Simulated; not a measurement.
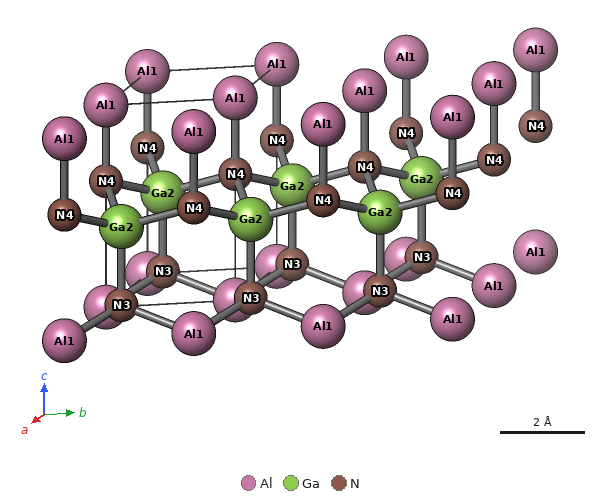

Fig. 1: The input geometry (ball-and-stick view of the cell of the calculation, repeated 2 × 3 × 1, seen slightly off an axis; atoms are numbered from 1 in the order of the input). Near neighbours in the crystal (not all of them lie inside the picture): Al has 4 N at 1.88 to 1.90 Å; Ga has 4 N at 1.92 to 1.94 Å; N has 3 Al at 1.90 Å and 1 Ga at 1.94 Å; N has 1 Al at 1.88 Å and 3 Ga at 1.92 Å.

Single-point calculation of AlGaN2

AlGaN2 (P3m1, 4 atoms in the cell), computed with DFT, PBE, plane waves, PAW, no spin polarisation.

The structure derives from a Materials Project entry. Figures and captions count atoms from 1; the log counts them from 0 in places.

### The program's output
```
Engine: dft, aarch64-unknown-linux-gnu
Pseudopotentials: kind: paw
Pseudopotential: Al, paw, valence charge 3, recommended cutoff 420 eV (normal), Al.paw
Pseudopotential: Ga, paw, valence charge 13, recommended cutoff 420 eV (normal), Ga.paw
Pseudopotential: N, paw, valence charge 5, recommended cutoff 420 eV (normal), N.paw
Functional definition: PBE
  parameter kappa = 0.804
  parameter beta = 0.06672455060314922
  exchange = pbe_x(kappa = kappa, mu = beta*pi^2/3)
  correlation = pbe_c(beta = beta)
Crystal: 4 atoms, lattice volume = 42.827 Å³
Basis set: ecut = 420 eV, 833 PW (Γ), exchange–correlation on 48×48×72 points (8 copies of the dense FFT grid, shifted against one another)
Bands: 17, of which v1, the nominal top of the filled ones, is band 13 counted from 1 (12 counted from 0)
Symmetry: 1 space group operations
k-points: 436 of 864 (time reversal used)
Non-local potential: Al, projectors of the file, l = 0: 2, l = 1: 2, l = 2: 1
Non-local potential: Ga, projectors of the file, l = 0: 2, l = 1: 2, l = 2: 3, l = 3: 1
Non-local potential: N, projectors of the file, l = 0: 2, l = 1: 2, l = 2: 1
PAW form: soft (Blöchl's): semilocal exchange-correlation on the pseudo side does not see the compensation charge
PAW one-centre angular grid: Al, 110 points (default); XC on 64 Gauss nodes
PAW one-centre angular grid: Ga, 590 points (default); XC on 64 Gauss nodes
PAW one-centre angular grid: N, 110 points (default); XC on 64 Gauss nodes
Initial density: superposition of atomic densities (neutral atoms: chi_scale 0, normalization atom), corrected by the library's trained network
Initial wavefunctions: pseudopotential atomic-orbital guess
Functional: x = pbe(κ = 0.804, μ = 0.2195149727645171), c = pbe(β = 0.06672455060314922)
SCF iter   1: F=—  HF=-5092.069826 eV  |F-HF|=—  |Δ(HF+E_count)|=         —  Δρ=1.82e-3  dr2=3.00e-3  ethr=1.77e-3  ⟨swp⟩=10.5  Hψ=38072  notcnv=0
preconditioner: auto → none  [insulator: Δε(μ)=3.035 eV  Ē_g=15.795 eV  σ=0.020 eV  W_gap=1.00  n_scr=8 (ndim 8)  ℏωp=28.9 eV  f_vac=0.000  D(μ)=0.00/eV (n_scr^D=0)  ε∞_Penn≈4.4]
SCF iter   2: F=—  HF=-5092.069809 eV  |F-HF|=—  |Δ(HF+E_count)|=   1.66e-5  Δρ=8.58e-4  dr2=4.26e-4  ethr=1.15e-5  ⟨swp⟩=5.5  Hψ=23350  notcnv=0  defer=223
iter 3 solved again at ethr=1.19e-7 eV; its pass at ethr=1.64e-6 eV (dr2=3.10e-5 eV) is discarded
SCF iter   3: F=—  HF=-5092.069791 eV  |F-HF|=—  |Δ(HF+E_count)|=   1.80e-5  Δρ=2.70e-4  dr2=3.12e-5  ethr=1.19e-7  ⟨swp⟩=2.5  Hψ=32809  notcnv=0  defer=14
automatic band count: iteration 3 solves 16 bands in place of 17: the levels show a gap, and the empty bands left out lie too high to hold charge; the band table lists the bands solved (type scf.n_extra_bands for more)
SCF iter   4: F=—  HF=-5092.069641 eV  |F-HF|=—  |Δ(HF+E_count)|=   1.50e-4  Δρ=1.20e-4  dr2=2.91e-6  ethr=1.19e-7  ⟨swp⟩=4.0  Hψ=19155  notcnv=0
SCF iter   5: F=—  HF=-5092.069642 eV  |F-HF|=—  |Δ(HF+E_count)|=   1.15e-6  Δρ=3.44e-5  dr2=2.25e-7  ethr=1.12e-8  ⟨swp⟩=3.0  Hψ=17076  notcnv=0
SCF iter   6: F=-5092.069643 eV  HF=-5092.069643 eV  |F-HF|=4.81e-10  |Δ(HF+E_count)|=   2.05e-7  Δρ=7.78e-6  dr2=1.75e-8  ethr=8.66e-10  ⟨swp⟩=3.4  Hψ=17569  notcnv=0
SCF 1 converged in 6 iterations: F = -5092.069643 eV  dr2 = 1.75e-8
  Residual-converged pass: ⟨swp⟩=3.0  Hψ=16534  notcnv=0  max |occ|·‖R‖ = 6.0e-6 eV (tolerance 6.7e-6 eV)  dr2=1.70e-8  dr2_onsite=1.40e-9  max |Δocc| = 0.0e0
  greatest PAW one-centre occupation: 0.995 electrons in one spin orbital (limit 2), on the Ga atom at site 1 (counted from 0), in its partial waves of l = 2
```

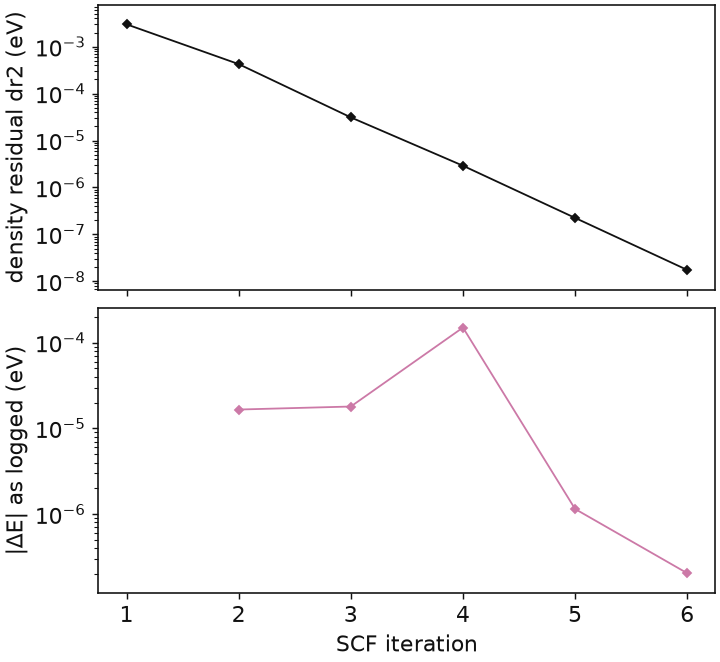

Fig. 2: Convergence of the self-consistent field: density residual dr2 and size of the energy change against the SCF iteration. The residual falls at every step.

```
SCF converged after 6 iterations
Free energy (F): -5092.069643 eV
Harris-Foulkes:  -5092.069643 eV  (|F-HF|=4.81e-10)
Internal energy: -5092.069643 eV  (E = F + TS)
E sigma→0 (E₀):  -5092.069643 eV
Fermi energy:    10.325547 eV
--- Per-component energies (eV) ---
  E_band       = 8.519190
  E_kinetic    = 408.511628
  E_local      = -2536.975541  (includes V_loc(G=0)·N_el)
  E_nonlocal   = 530.129731
  E_hartree    = 1155.246694
  E_xc         = -231.308921
  E_vxc        = -243.007606  (∫ρ·V_xc dr)
  E_paw        = -2715.611285  (= ΣΔE_a)
  E_vpaw       = -460.633780  (= ΣTr[D̂ρ^β])
  E_aug_tail   = 0.000143  (compensation charges beyond the density's cutoff)
  E_ewald      = -1702.062092
  E_smearing   = -0.000000  (= −TS)
  E_closure    = 0.000000  (closes the sum)
  Σ components = -5092.069643   (vs F -5092.069643, Δ=0.00e0)
--- Forces (eV/Å), atoms counted from 1 ---
  atom   1  Al     0.00000005     0.00000823    -0.01674181
  atom   2  Ga     0.00000042    -0.00000104     0.00639173
  atom   3  N     -0.00000021    -0.00000710    -0.12032722
  atom   4  N     -0.00000041     0.00000010     0.13072365
  max |Σ_I F_I| component: 4.63e-5 eV/Å
--- Stress (GPa, compression-positive) ---
        7.204379      -0.000000      -0.000000
       -0.000000       7.204391      -0.000025
       -0.000000      -0.000087      12.807605
  P = ⅓ Tr σ = 9.0721 GPa (90.721 kbar)
--- Band table (eV; the first three rows and the last of 436) ---
  k-point 0: bands = ["-7.0052", "-5.6498", "-4.3764", "-4.3764", "-4.0910", "-4.0910", "-3.2419", "2.1946", "7.5784", "7.5784", "8.7641", "8.7641", "8.7980", "11.8531", "14.3000", "18.8133"]
  k-point 1: bands = ["-6.9126", "-5.6933", "-4.3764", "-4.3764", "-4.0915", "-4.0915", "-3.4582", "2.6395", "7.6242", "7.6242", "8.1497", "8.7149", "8.7149", "12.3902", "14.3820", "18.6283"]
  k-point 2: bands = ["-6.6706", "-5.8367", "-4.3766", "-4.3766", "-4.0924", "-4.0924", "-3.8457", "3.7146", "6.8624", "7.7317", "7.7317", "8.6003", "8.6003", "13.3099", "14.5306", "18.2437"]
  k-point 435: bands = ["-5.8696", "-5.0485", "-4.2703", "-4.2209", "-4.0354", "-3.6080", "-2.8017", "2.1271", "3.0150", "6.8642", "6.9098", "7.0867", "7.4768", "13.4948", "14.0341", "16.7836"]
```

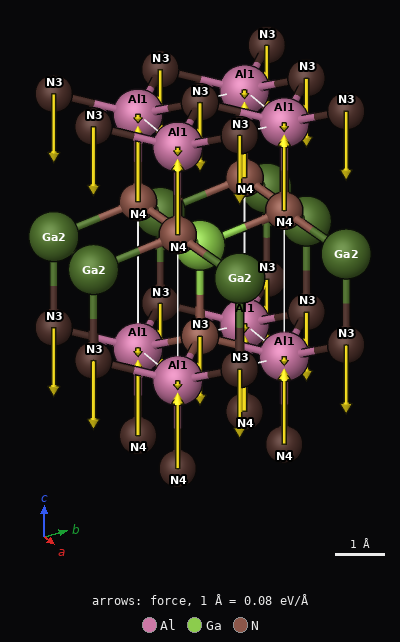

Fig. 3: Forces on the atoms as yellow arrows (ball-and-stick view of the cell of the calculation, seen slightly off an axis; neighbours outside the cell are drawn fainter; atoms are numbered from 1 in the order of the input); the smallest are left out. The largest act on N4 (0.13 eV/Å); N3 (0.12 eV/Å). The geometry is not a stationary point of this energy.

This output came from the following input.

### Input file
```yaml
crystal:
  lattice:
    - [3.1466768008, 0.0, 0.0]
    - [-1.5733384004, 2.725102047, 0.0]
    - [0.0, 0.0, 4.9944405673]
  atoms:
    - { symbol: Al, position: [0.0, 0.0, 1.0014744654] }
    - { symbol: Ga, position: [0.6666666667, 0.3333333333, 0.4991705508] }
    - { symbol: "N", position: [0.6666666667, 0.3333333333, 0.1105516836] }
    - { symbol: "N", position: [0.0, 0.0, 0.6252033101] }
  symmetry: { detect: false }
basis:
  ecutwfc: 420
  precision: f64
kpoints:
  mp_grid: { grid: [12, 12, 6] }
hamiltonian:
  xc: pbe
scf:
  occupations: { method: gaussian, width: 0.02 }
  eigensolver: { kind: davidson }
output:
  forces: true
  eigenvalues: true
  stress: true
```

Launched with:
```bash
dft run input.yaml --threads 1 --pin off --max-ram 2560MiB --backend cpu --events-out ev --progress --plain --runs-dir out
```

### Key numbers

```csv
quantity,value
outcome,converged
space group (tolerance 0.01 Å),P3m1 (156)
electrons treated,26
free energy,−5092.0696 eV
Fermi energy,10.326 eV
gap on the k-point mesh,3.06 eV
pressure,9.07 GPa
largest force (length of the vector),0.131 eV/Å
hardware,"1 thread of Arm Neoverse V2, 24 GiB of memory available, shared host"
wall time,45 s
peak memory,0.45 GiB
```

### Remarks

Settings chosen away from the usual ones: hamiltonian.xc set to pbe (from pbesol); crystal.symmetry set to {"detect": false}; scf.eigensolver.kind set to davidson; basis.precision set to f64.
